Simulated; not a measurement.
# MnIr3: energies, forces and stress near the listed structure, part 2 of 2

A set of self-consistent runs on MnIr3 under distortions that keep the symmetry, other functionals, to map its energy surface near the listed cell.

DFT PBEsol, scalar-relativistic, plane waves, PAW.

## Step 3: A distortion that keeps the symmetry

What differs from the listed cell: strain xx, yy, zz, yz, xz, xy = +1.2, +1.2, +2.7, +0.0, +0.0, +0.0 %; atoms moved by 0.25 Å root mean square, at most 0.29 Å.

File input.yaml:

```yaml
crystal:
  lattice:
    - [5.5360519972, 0.0, 0.0]
    - [-2.7680259986, 4.7943616663, 0.0]
    - [0.0, 0.0, 4.44566539]
  atoms:
    - { symbol: Mn, position: [0.3333333333, 0.6666666667, 0.75], spin: 2.5 }
    - { symbol: Mn, position: [0.6666666667, 0.3333333333, 0.25], spin: 2.5 }
    - { symbol: Ir, position: [0.1377083689, 0.2754167377, 0.25], spin: -0.15 }
    - { symbol: Ir, position: [0.7245832623, 0.8622916311, 0.25], spin: -0.15 }
    - { symbol: Ir, position: [0.1377083689, 0.8622916311, 0.25], spin: -0.15 }
    - { symbol: Ir, position: [0.8622916311, 0.7245832623, 0.75], spin: -0.15 }
    - { symbol: Ir, position: [0.2754167377, 0.1377083689, 0.75], spin: -0.15 }
    - { symbol: Ir, position: [0.8622916311, 0.1377083689, 0.75], spin: -0.15 }
basis:
  ecutwfc: 420
kpoints:
  mp_grid: { grid: [6, 6, 8] }
hamiltonian:
  xc: pbesol
scf:
  occupations: { method: gaussian, width: 0.1 }
output:
  forces: true
  stress: true
  eigenvalues: true
  populations: true
  write_density: true
  write_potential: true
  elf: true
  volumetric_format: npy
magnetization:
  spin_polarized: true
```

Run with:

```bash
$ dft run input.yaml --threads 1 --pin off --max-ram 2560MiB --backend cpu --events-out ev --progress --plain --runs-dir out
```

Output:

```text
Warning: RAYON_NUM_THREADS=1 ignored (pool sized by the plan → 1); use --threads N
Engine: dft, x86_64-unknown-linux-gnu
Pseudopotentials: kind: paw
Pseudopotential: Mn, paw, valence charge 15, recommended cutoff 420 eV (normal), Mn.paw
Pseudopotential: Ir, paw, valence charge 17, recommended cutoff 420 eV (normal), Ir.paw
Functional definition: PBEsol
  exchange = pbesol_x
  correlation = pbesol_c
Crystal: 8 atoms, lattice volume = 117.996 Å³
Basis set: ecut = 420 eV, 2331 PW (Γ), exchange–correlation on 80×80×60 points (8 copies of the dense FFT grid, shifted against one another)
Bands: 83, of which v1, the nominal top of the filled ones, is band 66 counted from 1 (65 counted from 0)
Symmetry: 24 space group operations
Space group: P63/mmc (ITA 194), of the structure as read, at distance tolerance 4.9e-5 Å
Magnetic group: BNS 194.263 (UNI 1493), of the structure as read, at distance tolerance 4.9e-5 Å
k-points: 35 of 288
Non-local potential: Mn, projectors of the file, l = 0: 3, l = 1: 2, l = 2: 3, l = 3: 1
Non-local potential: Ir, projectors of the file, l = 0: 3, l = 1: 2, l = 2: 2, l = 3: 1
PAW form: soft (Blöchl's): semilocal exchange-correlation on the pseudo side does not see the compensation charge
PAW frozen core: Mn, regenerated for the run's functional, and the local potential with it (the file was generated under x = pbe(κ = 0.804, μ = 0.2195149727645171), c = pbe(β = 0.06672455060314922))
PAW frozen core: Ir, regenerated for the run's functional, and the local potential with it (the file was generated under x = pbe(κ = 0.804, μ = 0.2195149727645171), c = pbe(β = 0.06672455060314922))
PAW one-centre angular grid: Mn, 590 points (default); XC on 64 Gauss nodes
PAW one-centre angular grid: Ir, 590 points (default); XC on 64 Gauss nodes
Initial density: superposition of atomic densities (chi_scale 0.1, normalization cell, long waves kept (reshape's long-wave potential 0.01 eV rms))
Starting moments: Σ|m| = 5.9 μB on 8 of 8 sites
Initial wavefunctions: pseudopotential atomic-orbital guess
Functional: x = pbesol(κ = 0.804, μ = 0.12345679012345678), c = pbesol(β = 0.046)
SCF iter   1: F=—  HF=-78525.062435 eV  |F-HF|=—  |Δ(HF+E_count)|=         —  Δρ=6.92e-2 (↑6.92e-2 ↓4.38e-2)  dr2=1.94e1  dr2_m=6.87e-1  M=4.479 μB ∫|m|=6.472 μB  β_m=0.30  ethr=3.10e-3  ⟨swp⟩=5.4  Hψ=20082  notcnv=0  defer=81
Mixer restart at iter 1: flushing history
preconditioner: auto → Kerker (q_TF=auto, 2.780 Å⁻¹)  [metal: Δε(μ)=0.005 eV  Ē_g=7.018 eV  σ=0.100 eV  W_gap=0.03  n_scr=44 (ndim 8)  ℏωp=28.2 eV  f_vac=0.000  D(μ)=11.82/eV (n_scr^D=150)]
spin=Collinear: Kerker preconditioning applied to the charge; magnetization (m = ρ↑ − ρ↓) channel mixes plain (no charge-response kernel on spin).
SCF iter   2: F=—  HF=-78524.268321 eV  |F-HF|=—  |Δ(HF+E_count)|=   7.94e-1  Δρ=3.60e-2 (↑3.60e-2 ↓2.82e-2)  dr2=6.89e0  dr2_m=1.83e-1  M=4.233 μB ∫|m|=6.507 μB  β_m=0.47  ethr=3.10e-3  ⟨swp⟩=2.1  Hψ=8459  notcnv=0  defer=523
SCF iter   3: F=—  HF=-78523.944651 eV  |F-HF|=—  |Δ(HF+E_count)|=   3.24e-1  Δρ=1.81e-2 (↑1.81e-2 ↓1.21e-2)  dr2=5.96e-1  dr2_m=1.70e-1  M=4.417 μB ∫|m|=7.016 μB  β_m=0.51  ethr=3.10e-3  ⟨swp⟩=2.0  Hψ=9415  notcnv=0  defer=508
SCF iter   4: F=—  HF=-78524.292148 eV  |F-HF|=—  |Δ(HF+E_count)|=   3.47e-1  Δρ=1.21e-2 (↑6.57e-3 ↓1.21e-2)  dr2=1.50e-1  dr2_m=5.61e-2  M=4.469 μB ∫|m|=7.266 μB  β_m=0.75  ethr=4.51e-4  ⟨swp⟩=2.1  Hψ=7650  notcnv=0  defer=514
SCF iter   5: F=—  HF=-78524.569787 eV  |F-HF|=—  |Δ(HF+E_count)|=   2.78e-1  Δρ=5.95e-3 (↑3.37e-3 ↓5.95e-3)  dr2=3.44e-2  dr2_m=2.14e-2  M=4.511 μB ∫|m|=7.583 μB  β_m=0.88  ethr=1.13e-4  ⟨swp⟩=2.1  Hψ=9816  notcnv=0  defer=532
SCF iter   6: F=—  HF=-78524.573029 eV  |F-HF|=—  |Δ(HF+E_count)|=   3.24e-3  Δρ=6.91e-3 (↑6.91e-3 ↓2.43e-3)  dr2=9.16e-2  dr2_m=5.93e-3  M=4.566 μB ∫|m|=7.824 μB  β_m=0.94  ethr=2.61e-5  ⟨swp⟩=2.1  Hψ=10995  notcnv=0  defer=533
SCF iter   7: F=—  HF=-78524.576007 eV  |F-HF|=—  |Δ(HF+E_count)|=   2.98e-3  Δρ=1.89e-3 (↑1.89e-3 ↓7.34e-4)  dr2=7.63e-3  dr2_m=4.03e-4  M=4.532 μB ∫|m|=7.744 μB  β_m=0.97  ethr=2.61e-5  ⟨swp⟩=2.0  Hψ=9546  notcnv=0  defer=549
SCF iter   8: F=—  HF=-78524.576006 eV  |F-HF|=—  |Δ(HF+E_count)|=   8.75e-7  Δρ=1.75e-4 (↑1.75e-4 ↓1.48e-4)  dr2=1.39e-4  dr2_m=1.58e-6  M=4.520 μB ∫|m|=7.716 μB  β_m=0.98  ethr=5.78e-6  ⟨swp⟩=1.9  Hψ=7024  notcnv=0  defer=550
SCF iter   9: F=—  HF=-78524.576016 eV  |F-HF|=—  |Δ(HF+E_count)|=   1.02e-5  Δρ=2.76e-5 (↑2.76e-5 ↓1.86e-5)  dr2=2.89e-6  dr2_m=3.40e-8  M=4.518 μB ∫|m|=7.712 μB  β_m=0.99  ethr=1.05e-7  ⟨swp⟩=2.0  Hψ=7374  notcnv=0  defer=550
SCF iter  10: F=—  HF=-78524.576016 eV  |F-HF|=—  |Δ(HF+E_count)|=   1.68e-7  Δρ=6.32e-6 (↑6.32e-6 ↓2.17e-6)  dr2=5.59e-8  dr2_m=1.14e-8  M=4.518 μB ∫|m|=7.711 μB  β_m=1.00  ethr=2.19e-9  ⟨swp⟩=2.0  Hψ=7667  notcnv=0  defer=550
SCF iter  11: F=—  HF=-78524.576016 eV  |F-HF|=—  |Δ(HF+E_count)|=   1.35e-8  Δρ=3.44e-6 (↑3.44e-6 ↓1.79e-6)  dr2=3.85e-8  dr2_m=8.46e-10  M=4.518 μB ∫|m|=7.711 μB  β_m=1.00  ethr=4.23e-11  ⟨swp⟩=2.0  Hψ=10046  notcnv=0  defer=550
SCF iter  12: F=-78524.576016 eV  HF=-78524.576016 eV  |F-HF|=1.71e-8  |Δ(HF+E_count)|=  9.31e-10  Δρ=2.06e-6 (↑2.06e-6 ↓1.42e-6)  dr2=1.79e-8  dr2_m=1.46e-10  M=4.518 μB ∫|m|=7.711 μB  ethr=2.91e-11  ⟨swp⟩=11.6  Hψ=35302  notcnv=0
SCF 1 converged in 12 iterations: F = -78524.576016 eV  dr2 = 1.79e-8
SCF converged after 12 iterations
Magnetization: 4.5182 μB (68.2591 up, 63.7409 down)
Absolute magnetization: 7.7113 μB (∫|ρ↑−ρ↓|, with the PAW one-centre terms)
Spin contamination: 1.4156 ħ² per cell (⟨S²⟩ above its minimum at these occupations)
Per-site moments (μB) at R_I (Å): [(2.9924228015666188, 1.14754136212535), (2.99242280156662, 1.14754136212535), (-0.16335990190698066, 0.9434213544933736), (-0.16335990190698046, 0.9434213544933736), (-0.16335990190698021, 0.9434213544933736), (-0.16335990190698113, 0.9434213544933738), (-0.16335990190698016, 0.9434213544933736), (-0.16335990190698038, 0.9434213544933736)]
Free energy (F): -78524.576016 eV
Harris-Foulkes:  -78524.576016 eV  (|F-HF|=1.71e-8)
Internal energy: -78524.526578 eV  (E = F + TS)
E sigma→0 (E₀):  -78524.551297 eV
Entropy (-TS):   -0.049438 eV (-6.180 meV/atom)
Fermi energy:    21.828824 eV
--- Per-component energies (eV) ---
  E_band       = -1180.765491
  E_kinetic    = 4367.964455
  E_local      = -12077.883232  (includes V_loc(G=0)·N_el)
  E_nonlocal   = 955.758026
  E_hartree    = 4839.751539
  E_xc         = -1827.425830
  E_vxc        = -2091.766025  (∫ρ·V_xc dr)
  E_paw        = -57081.867500  (= ΣΔE_a)
  E_vpaw       = -2014.345680  (= ΣTr[D̂ρ^β])
  E_aug_tail   = 0.000379  (compensation charges beyond the density's cutoff)
  E_ewald      = -17702.755425
  E_core_change = 1.931009  (= ΣΔE_core)
  E_smearing   = -0.049438  (= −TS)
  E_closure    = -0.000000  (closes the sum)
  Σ components = -78524.576016   (vs F -78524.576016, Δ=0.00e0)
--- Forces (eV/Å), atoms counted from 1 ---
  atom   1  Mn     0.00000000    -0.00000000     0.00000000
  atom   2  Mn     0.00000000     0.00000000     0.00000000
  atom   3  Ir     0.00000000    11.27928802     0.00000000
  atom   4  Ir    -9.76814996    -5.63964401     0.00000000
  atom   5  Ir     9.76814996    -5.63964401     0.00000000
  atom   6  Ir     0.00000000   -11.27928802     0.00000000
  atom   7  Ir     9.76814996     5.63964401     0.00000000
  atom   8  Ir    -9.76814996     5.63964401     0.00000000
  max |Σ_I F_I| component: 2.66e-15 eV/Å
--- Stress (GPa, compression-positive) ---
       30.925471       0.000000       0.000000
       -0.000000      30.925471       0.000000
        0.000000       0.000000      14.486734
  P = ⅓ Tr σ = 25.4459 GPa (254.459 kbar)
--- Band table (eV; the first three rows and the last of 70) ---
  k-point 0 ↑: bands = ["-71.0545", "-70.9663", "-70.8774", "-70.8774", "-70.8341", "-70.8341", "-58.7277", "-58.7276", "-28.9558", "-28.7693", "-28.3870", "-28.2101", "-28.2101", "-28.1751", "-28.1751", "-27.9293", "-27.9293", "-27.5905", "-27.5905", "-27.5812", "-27.5686", "-27.5581", "-27.5581", "-27.5042", "-27.4393", "-27.4393", "-27.3655", "-27.3359", "-27.3359", "-27.3001", "-27.3001", "-27.2791", "11.4772", "13.3917", "14.0044", "14.3634", "14.8900", "14.8900", "14.9389", "14.9389", "14.9574", "16.1456", "16.1456", "16.9337", "17.8393", "17.8393", "18.0341", "18.0341", "18.0793", "18.5221", "18.6882", "18.6882", "19.0148", "19.0148", "19.2679", "19.2679", "19.5692", "19.6170", "19.6170", "19.6871", "20.0034", "20.0034", "21.5115", "21.5115", "21.5421", "21.9124", "21.9124", "22.1597", "22.1597", "22.3657", "22.3657", "23.1146", "23.3938", "23.7141", "23.8706", "24.8781", "24.8781", "25.1182", "25.1676", "25.1676", "28.2581", "29.5563", "29.5563"]
  k-point 1 ↑: bands = ["-71.0511", "-70.9697", "-70.8757", "-70.8757", "-70.8357", "-70.8357", "-58.7277", "-58.7276", "-28.9520", "-28.7864", "-28.3401", "-28.2377", "-28.2377", "-28.1889", "-28.1889", "-27.8810", "-27.8810", "-27.5897", "-27.5897", "-27.5802", "-27.5684", "-27.5590", "-27.5590", "-27.4958", "-27.4484", "-27.4484", "-27.4030", "-27.3348", "-27.3348", "-27.2973", "-27.2973", "-27.2878", "11.6344", "13.2972", "14.0451", "14.3678", "14.7126", "14.7126", "15.0038", "15.0038", "15.1670", "16.3275", "16.3275", "16.4011", "17.1490", "17.1490", "18.1000", "18.1000", "18.2276", "18.8239", "18.8872", "18.8872", "19.0484", "19.0484", "19.2893", "19.2893", "19.7113", "19.9084", "20.1198", "20.1198", "20.1201", "20.1201", "20.9463", "21.4729", "21.4729", "21.8967", "21.8967", "22.0230", "22.0230", "22.4645", "22.4645", "23.0399", "23.2115", "23.4762", "23.8450", "24.7394", "24.7394", "25.1015", "25.2421", "25.2421", "28.9234", "29.3004", "29.3004"]
  k-point 2 ↑: bands = ["-71.0416", "-70.9793", "-70.8710", "-70.8710", "-70.8404", "-70.8404", "-58.7277", "-58.7276", "-28.9404", "-28.8228", "-28.2809", "-28.2809", "-28.2242", "-28.2242", "-28.2179", "-27.7800", "-27.7800", "-27.5869", "-27.5869", "-27.5786", "-27.5682", "-27.5620", "-27.5620", "-27.5087", "-27.4740", "-27.4740", "-27.4717", "-27.3309", "-27.3309", "-27.3125", "-27.2949", "-27.2949", "12.0675", "13.1645", "14.1488", "14.3420", "14.4982", "14.4982", "15.1861", "15.1861", "15.5726", "15.6309", "16.2025", "16.2025", "16.4271", "16.4271", "18.3070", "18.3070", "18.6648", "18.7371", "18.7371", "18.9095", "19.3405", "19.3405", "19.4821", "19.4821", "19.7039", "19.9087", "20.4237", "20.4237", "20.8709", "20.9178", "20.9178", "21.5059", "21.5059", "21.6480", "21.6480", "21.9556", "21.9556", "22.3832", "22.7305", "22.7305", "22.7569", "23.3514", "23.7728", "24.3088", "24.3088", "24.9494", "25.3190", "25.3190", "28.5238", "28.7134", "28.7134"]
  k-point 34 ↓: bands = ["-71.1075", "-71.1075", "-70.9547", "-70.9547", "-70.9537", "-70.9537", "-55.5039", "-55.5039", "-29.0082", "-29.0082", "-28.3907", "-28.3907", "-28.3854", "-28.3854", "-27.9542", "-27.9542", "-27.6994", "-27.6994", "-27.6938", "-27.6938", "-27.5217", "-27.5217", "-27.4796", "-27.4796", "-27.4728", "-27.4728", "-24.4427", "-24.4427", "-24.4415", "-24.4415", "-24.3615", "-24.3615", "13.3545", "13.3545", "14.7911", "14.7911", "15.2124", "15.2124", "15.5390", "15.5390", "16.0949", "16.0949", "16.1940", "16.1940", "16.2659", "16.2659", "16.8085", "16.8085", "18.6187", "18.6187", "18.7428", "18.7428", "18.9036", "18.9036", "20.2096", "20.2096", "20.4125", "20.4125", "21.0347", "21.0347", "21.1305", "21.1305", "21.2787", "21.2787", "22.4501", "22.4501", "22.7739", "22.7739", "23.2729", "23.2729", "23.3635", "23.3635", "23.4930", "23.4930", "23.7335", "23.7335", "23.7806", "23.7806", "28.6017", "28.6017", "29.4475", "29.4475", "30.5237"]
--- Löwdin populations: 8 sites ---
  site symbol       q [e]    m [muB]
     0     Mn     14.6075     3.0771
     1     Mn     14.6075     3.0771
     2     Ir     16.8585    -0.2450
     3     Ir     16.8585    -0.2450
     4     Ir     16.8585    -0.2450
     5     Ir     16.8585    -0.2450
     6     Ir     16.8585    -0.2450
     7     Ir     16.8585    -0.2450
  spilling = 0.012379 (of n_electrons = 132.000000)
```

It took 30 s on 1 thread of AMD EPYC 9R45 (Zen 5), shared host; peak memory 0.82 GiB.

By site:

| atom | moment in the atom's sphere (μB) | Löwdin electrons |
| --- | --- | --- |
| Mn1 | 2.99 | 14.61 |
| Mn2 | 2.99 | 14.61 |
| Ir3 | -0.16 | 16.86 |
| Ir4 | -0.16 | 16.86 |
| Ir5 | -0.16 | 16.86 |
| Ir6 | -0.16 | 16.86 |
| Ir7 | -0.16 | 16.86 |
| Ir8 | -0.16 | 16.86 |

The Löwdin counts miss 1.63 of the 132 electrons, which the atomic orbitals do not span, so they are no charges.

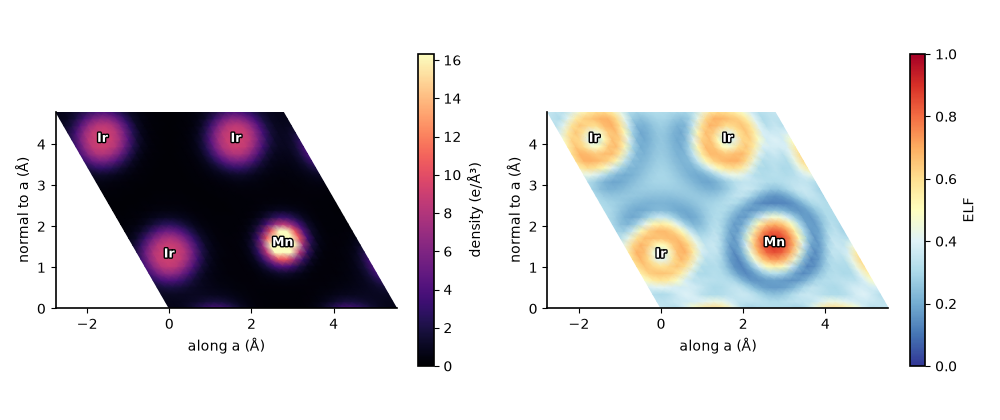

Density (left) and ELF (right) in a lattice plane of the grid's cell (edges 5.54 and 5.54 Å, at 0.250 of the third edge), which holds Mn and Ir. Only atoms in the plane are labelled; the density scale stops at 16.32 e/Å³. Both are smooth fields of the valence electrons: close to the nuclei they are not physical.

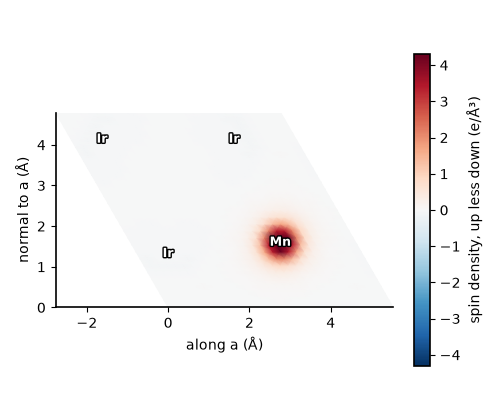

Spin density in a lattice plane of the grid's cell (edges 5.54 and 5.54 Å, at 0.250 of the third edge), which holds Mn and Ir.

## Step 4: Summary of results

This closing draws on all 2 parts.

```
step                                  case  energy (meV/atom)  pressure (GPa)  largest force (eV/Å)  gap on the mesh (eV)
                  listed cell, run earlier                  0           -14.1                  0.20                  0.00
   2      functional and cell changed: LDA                n/a           -11.4                  4.37                  0.00
   3  a distortion that keeps the symmetry            +1006.5            25.4                 11.28                  0.00
```

Energies are counted from the listed cell, with the smearing taken to zero. Other atoms or functionals have another zero of energy (n/a). A gap of 0.00 means none on the mesh at this level.

The listed cell carries -14.1 GPa and forces up to 0.20 eV/Å at this level, so it is not this functional's equilibrium. The comparable points lie above the listed cell. The runs treat Ir without spin-orbit coupling.
